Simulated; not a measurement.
# BN: single-point calculation

The run: single-point calculation of BN (R3m, 2 atoms in the cell). Method and program: DFT r2SCAN, scalar-relativistic, plane waves, PAW, no spin polarisation.

The structure derives from a Materials Project entry.

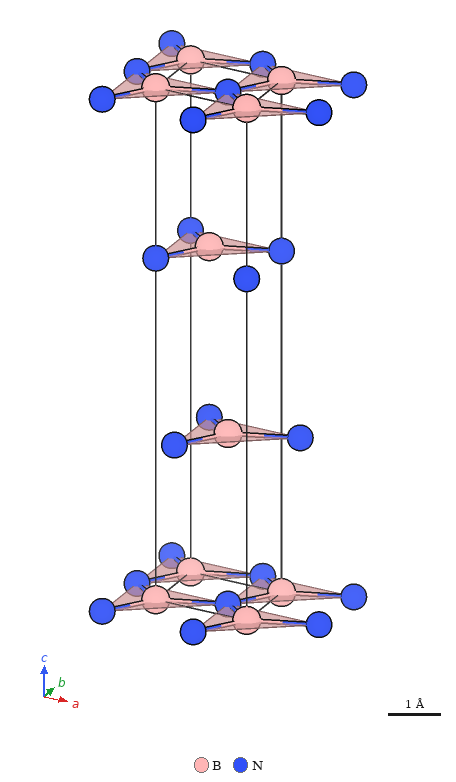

*The input geometry (polyhedral view of the cell 3 times as large as that of the calculation, set on its symmetry axes, seen slightly off an axis; polyhedra are completed across the faces of the cell).*

Input
```yaml
crystal:
  lattice:
    - [1.2511217832, 0.7223354983, 3.3729344033]
    - [-1.2511217832, 0.7223354983, 3.3729344033]
    - [0.0, -1.4446709967, 3.3729344033]
  atoms:
    - { symbol: B, position: [0.9996712, 0.9996712, 0.9996712] }
    - { symbol: "N", position: [0.3327618, 0.3327618, 0.3327618] }
basis:
  ecutwfc: 500
kpoints:
  mp_grid: { grid: [9, 9, 9] }
hamiltonian:
  xc: r2scan
scf:
  occupations: { method: gaussian, width: 0.1 }
output:
  forces: true
  stress: true
  eigenvalues: true
```

Launch command:
```bash
dft run input.yaml --threads 1 --pin off --max-ram 1228MiB --backend cpu --events-out ev --progress --plain --runs-dir out
```

What the program printed
```
basis.fft_grid_basis auto: the FFT boxes are laid along the combinations [[1, 0, -1], [0, 1, -1], [0, 0, 1]] of the cell's own vectors, 2.502, 2.502 and 3.669 Å long. The dense box has 20×20×27 points. Along the cell's own vectors, as sized, it would have 27×27×27, 1.82 times as many. Of the 6 symmetry operations that the crystal satisfies within crystal.symmetry.tolerance (time reversal apart; of a slab, those that keep its plane) the dense box along the cell's own vectors carries 6, and the one as laid loses 4 of those. basis.fft_grid_basis: typed keeps the cell's own vectors: state it where this run's energies or levels are differenced outside the engine with another run's, or held beside a run that keeps those vectors.
Engine: dft, x86_64-unknown-linux-gnu
Pseudopotentials: kind: paw
Pseudopotential: B, paw, valence charge 3, recommended cutoff 500 eV (meta_gga), B.paw
Pseudopotential: N, paw, valence charge 5, recommended cutoff 500 eV (meta_gga), N.paw
Functional definition: r2SCAN
  parameter k0 = 0.174
  parameter k1 = 0.065
  parameter a1 = 4.9479
  exchange = r2scan_x(k0 = k0, k1 = k1, a1 = a1)
  correlation = r2scan_c
Crystal: 2 atoms, lattice volume = 18.289 Å³
Basis set: ecut = 500 eV, 463 PW (Γ), FFT grids on a1−a3, a2−a3, a3, exchange–correlation on 80×80×108 points (64 copies of the dense FFT grid, shifted against one another)
Bands: 8, of which v1, the nominal top of the filled ones, is band 4 counted from 1 (3 counted from 0)
Symmetry: 6 space group operations
Space group: R3m (ITA 160), of the structure as read, at distance tolerance 2.6e-5 Å
k-points: 85 of 729 (time reversal used)
Non-local potential: B, projectors of the file, l = 0: 2, l = 1: 2, l = 2: 1
Non-local potential: N, projectors of the file, l = 0: 2, l = 1: 2, l = 2: 1
PAW form: soft (Blöchl's): semilocal exchange-correlation on the pseudo side does not see the compensation charge
PAW frozen core: B, regenerated for the run's functional (the file was generated under x = pbe(κ = 0.804, μ = 0.2195149727645171), c = pbe(β = 0.06672455060314922))
PAW frozen core: N, regenerated for the run's functional (the file was generated under x = pbe(κ = 0.804, μ = 0.2195149727645171), c = pbe(β = 0.06672455060314922))
PAW one-centre angular grid: B, 302 points (default); XC on 160 Gauss nodes
PAW one-centre angular grid: N, 302 points (default); XC on 160 Gauss nodes
Initial density: superposition of atomic densities (neutral atoms: chi_scale 0, normalization atom), corrected by the library's trained network
Initial wavefunctions: pseudopotential atomic-orbital guess
Functional: x = r2scan, c = r2scan; τ floored in thin density (d = 2e-4 eV/Å³)
SCF iter   1: F=—  HF=-544.058847 eV  |F-HF|=—  |Δ(HF+E_count)|=         —  Δρ=8.34e-3  dr2=9.29e-3  dr2_τ=3.44e-1  ethr=1.77e-3  ⟨swp⟩=4.4  Hψ=4574  notcnv=0
preconditioner: auto → none  [insulator: Δε(μ)=4.936 eV  Ē_g=19.706 eV  σ=0.100 eV  W_gap=1.00  n_scr=2 (ndim 8)  ℏωp=24.6 eV  f_vac=0.007  D(μ)=0.00/eV (n_scr^D=0)  ε∞_Penn≈2.6]
SCF iter   2: F=—  HF=-544.124705 eV  |F-HF|=—  |Δ(HF+E_count)|=   6.59e-2  Δρ=5.14e-3  dr2=2.04e-3  dr2_τ=1.57e-4  ethr=1.16e-4  ⟨swp⟩=2.0  Hψ=2040  notcnv=0
SCF iter   3: F=—  HF=-544.124609 eV  |F-HF|=—  |Δ(HF+E_count)|=   9.59e-5  Δρ=9.02e-4  dr2=1.13e-4  dr2_τ=5.48e-5  ethr=2.55e-5  ⟨swp⟩=2.0  Hψ=1018  notcnv=0
SCF iter   4: F=—  HF=-544.124597 eV  |F-HF|=—  |Δ(HF+E_count)|=   1.20e-5  Δρ=2.87e-4  dr2=1.15e-5  dr2_τ=1.00e-6  ethr=1.41e-6  ⟨swp⟩=2.4  Hψ=1010  notcnv=0
SCF iter   5: F=—  HF=-544.124593 eV  |F-HF|=—  |Δ(HF+E_count)|=   3.73e-6  Δρ=8.75e-5  dr2=6.70e-7  dr2_τ=7.68e-8  ethr=1.43e-7  ⟨swp⟩=2.5  Hψ=1057  notcnv=0
SCF iter   6: F=—  HF=-544.124593 eV  |F-HF|=—  |Δ(HF+E_count)|=   3.26e-7  Δρ=3.20e-5  dr2=1.09e-7  dr2_τ=3.34e-9  ethr=1.25e-9  ⟨swp⟩=5.8  Hψ=3486  notcnv=0
SCF iter   7: F=-544.124593 eV  HF=-544.124593 eV  |F-HF|=2.16e-12  |Δ(HF+E_count)|=   2.43e-8  Δρ=5.96e-6  dr2=3.92e-9  dr2_τ=1.00e-10  ethr=1.25e-9  ⟨swp⟩=4.2  Hψ=2206  notcnv=0
SCF 1 converged in 7 iterations: F = -544.124593 eV  dr2 = 3.92e-9
  greatest PAW one-centre occupation: 0.805 electrons in one spin orbital (limit 2), on the N atom at site 1 (counted from 0), in its partial waves of l = 0
```

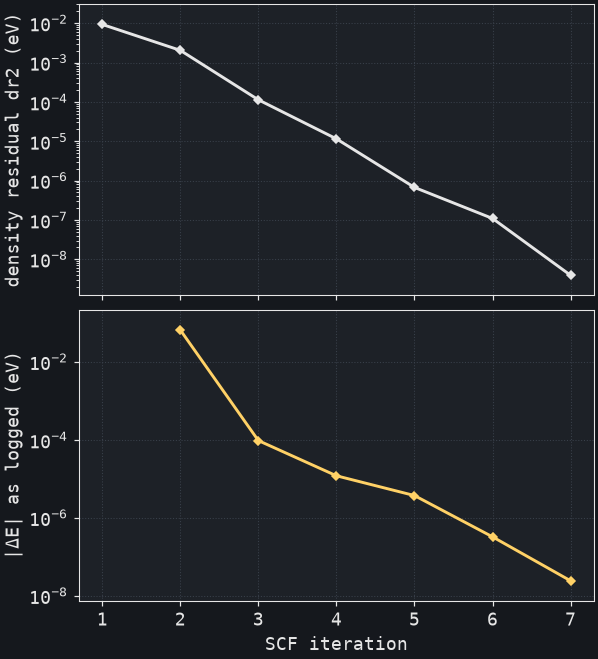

*Convergence of the self-consistent field: density residual dr2 and size of the energy change against the SCF iteration.*

The residual falls at every step.

```
SCF converged after 7 iterations
Free energy (F): -544.124593 eV
Harris-Foulkes:  -544.124593 eV  (|F-HF|=2.16e-12)
Internal energy: -544.124593 eV  (E = F + TS)
E sigma→0 (E₀):  -544.124593 eV
Fermi energy:    6.759195 eV
--- Per-component energies (eV) ---
  E_band       = -25.185024
  E_kinetic    = 183.584722
  E_local      = -354.068743  (includes V_loc(G=0)·N_el)
  E_nonlocal   = 57.051975
  E_hartree    = 115.362696
  E_xc         = -90.993735
  E_vxc        = -126.193272  (∫ρ·V_xc dr)
  E_paw        = -209.828522  (= ΣΔE_a)
  E_vpaw       = -23.512938  (= ΣTr[D̂ρ^β])
  E_aug_tail   = 0.000018  (compensation charges beyond the density's cutoff)
  E_vtau       = 7.228341  (kinetic-family band-sum trace: ∫τ·v_τ [+ j·A + Jᵃ·Aᵃ] dr)
  E_ewald      = -245.184997
  E_core_change = -0.048007  (= ΣΔE_core)
  E_smearing   = -0.000000  (= −TS)
  E_closure    = 0.000000  (closes the sum)
  Σ components = -544.124593   (vs F -544.124593, Δ=0.00e0)
--- Forces (eV/Å), atoms counted from 1 ---
  atom   1  B      0.00000000     0.00000000    -0.00834201
  atom   2  N      0.00000000    -0.00000000     0.00833069
  max |Σ_I F_I| component: 1.13e-5 eV/Å
--- Stress (GPa, compression-positive) ---
       -0.688456       0.000000       0.000000
       -0.000000      -0.688456      -0.000000
        0.000000      -0.000000       0.406535
  P = ⅓ Tr σ = -0.3235 GPa (-3.235 kbar)
--- Band table (eV; the first three rows and the last of 85) ---
  k-point 0: bands = ["-14.4689", "0.0018", "2.9950", "2.9950", "9.8366", "16.8119", "16.8119", "18.6556"]
  k-point 1: bands = ["-14.2152", "0.2785", "1.9723", "2.5409", "10.3418", "16.6967", "17.7481", "17.8942"]
  k-point 2: bands = ["-13.4830", "-0.3473", "1.0923", "1.5711", "11.5914", "15.5275", "16.5237", "20.6758"]
  k-point 84: bands = ["-13.9715", "-1.6505", "1.9713", "2.5192", "14.9824", "16.4328", "17.8200", "18.1811"]
```

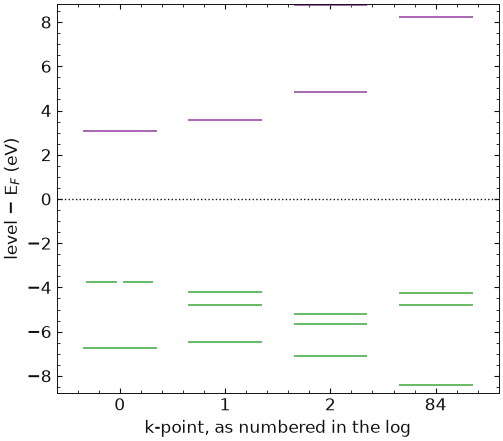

*Kohn–Sham levels near the Fermi level (dotted) at the few k-points that the log prints; levels within 0.02 eV of each other stand side by side.*

Among these points the highest filled and lowest empty levels are 6.84 eV apart; the gap on the full mesh, 4.91 eV, has an edge at a point that isn't printed.

Summary

- outcome: converged
- space group (tolerance 0.01 Å): R3m (160)
- electrons treated: 8
- free energy: −544.1246 eV
- Fermi energy: 6.759 eV
- gap on the k-point mesh: 4.91 eV
- pressure: −0.32 GPa
- largest force (length of the vector): 0.008 eV/Å
- hardware: 1 thread of an x86-64 CPU, shared host
- wall time: 4.2 s
- peak memory: 0.39 GiB
